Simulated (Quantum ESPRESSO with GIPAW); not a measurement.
# Calculated ¹⁵N NMR of Si₃N₄

Si₃N₄, hexagonal, space group P6₃/m (No. 176). GIPAW with PBEsol, as programmed for Quantum ESPRESSO, gave the shielding tensors, after the atoms had been relaxed in the given cell. The axis gives shifts against the most shielded site, N(2), without a reference compound. The spectrum is drawn from the tensors for spinning at 15 kHz in 14.1 T, with lines 1.0 ppm wide; couplings between nuclei are left out.

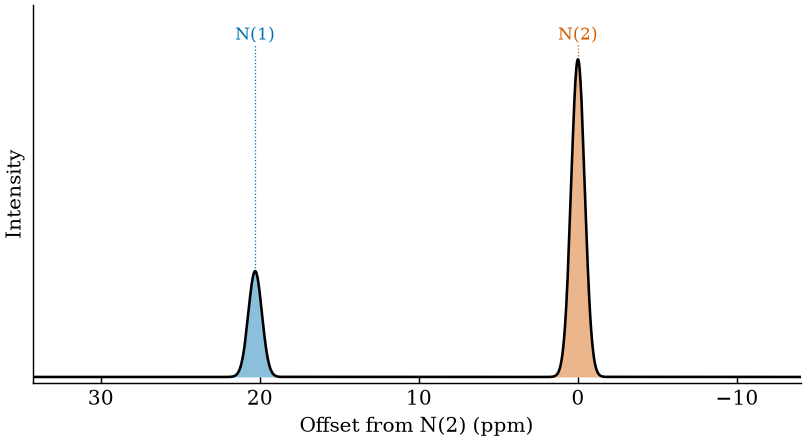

| site | neighbours | atoms in the computed cell | offset (ppm) |
| --- | --- | --- | --- |
| N(1) | three Si at 1.73 Å | 2 | 20.3 |
| N(2) | three Si at 1.74 Å | 6 | 0.0 |

The areas stand as 1 : 3, as the numbers of atoms on the sites do. The scale runs to the left, so the line farthest to the right belongs to the most shielded site, N(2).

Wall times in the study that this comes from, which may hold more runs than are used here (PBEsol, Si3N4, 14 atoms, k-mesh 3×3×7, cutoff 55 Ry), all on 8 MPI ranks of Arm Neoverse V2, shared host:

| program | run | wall time |
| --- | --- | --- |
| Quantum ESPRESSO's pw.x | SCF | 27 s |
| Quantum ESPRESSO's gipaw.x | NMR shieldings | 3.7 min |

Each time is that of one step. Some steps read the files of earlier runs, which need not all be listed here.

[This study's Quantum ESPRESSO runs used a patched development version (8.0dev).]
